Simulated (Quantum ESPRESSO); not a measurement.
The O K edge of atom 2 in LiTiO2 (R-3m), with 3 Ti at 2.06 Å and 3 Li at 2.14 Å (distorted octahedral, site symmetry 3m), was computed in 2 ways: excited-electron core hole (neutral cell) and no core hole. Program and functional: Quantum ESPRESSO XSpectra, LDA + U, Lorentzian half width 0.3 eV up to 4 eV, rising linearly to 2.5 eV at 25 eV; cells of 4 and 16 atoms (the run without a hole in the smaller).

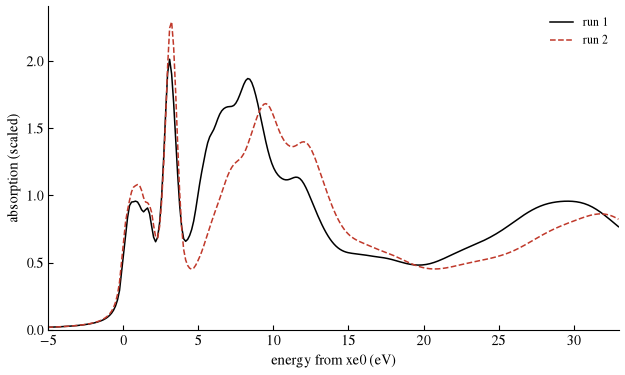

Each run is counted from its own lowest empty level or Fermi level and scaled to a mean of 1 over its first 20 eV.

**Question.** Which run is which?

Run 1: excited-electron core hole (neutral cell) (area from −2 to 6 eV 6.6, main maxima 0.8 eV (0.96), 3.1 eV (2.01) and 8.3 eV (1.87)). Run 2: no core hole (area from −2 to 6 eV 6.1, main maxima 0.9 eV (1.08), 3.2 eV (2.29), 9.5 eV (1.68) and 12.0 eV (1.40)). With each curve scaled to its own mean, the area from −2 to 6 eV with the hole is 6.6 against 6.1, and the centre of weight from −1 to 20 eV moves by -0.5 eV (first and strongest maxima below 20 eV: 0.9 eV (1.08), 3.2 eV (2.29), 9.5 eV (1.68) and 12.0 eV (1.40) without the hole, 0.8 eV (0.96), 3.1 eV (2.01) and 8.3 eV (1.87) with it); the shape changes all the same, by 28 % r.m.s.

Measured cost of this study's runs, whether or not they are used above (LDA+U, LiTiO2, cutoff 52 Ry), on shared hosts:

| program | run | atoms | k-mesh | core hole | hardware | wall time |
| --- | --- | --- | --- | --- | --- | --- |
| Quantum ESPRESSO's pw.x | SCF | 4 | 11×11×11 | – | 4 MPI ranks of Arm Neoverse V2 | 3.3 min |
| Quantum ESPRESSO's xspectra.x | a stored spectrum broadened anew | 4 | 12×12×12 | – | 1 thread of Arm Neoverse V2 | 33 s |
| Quantum ESPRESSO's pw.x | SCF | 16 | 5×5×5 | XCH | 4 MPI ranks of Arm Neoverse V2 | 6.6 min |
| Quantum ESPRESSO's xspectra.x | a stored spectrum broadened anew | 16 | 6×6×6 | XCH | 1 thread of Arm Neoverse V2 | 6.2 s |

Each time is that of one step. Some steps read the files of earlier runs, which need not all be listed here.

[Hosts, paths, dates, database ids (printed as entryN), source tags and the programs' standing remarks are cut or masked in the printed files.]

[Lists of maxima count a maximum above −3 eV only where it reaches 4 % of the highest in the window and stands out from its surroundings by 2 % of it (1.5 % where it reaches 55 %); shoulders and weaker maxima are passed over, and of the rest the first, up to two pre-edge ones and the few strongest are named.]

[This study's Quantum ESPRESSO runs used version 7.5.]
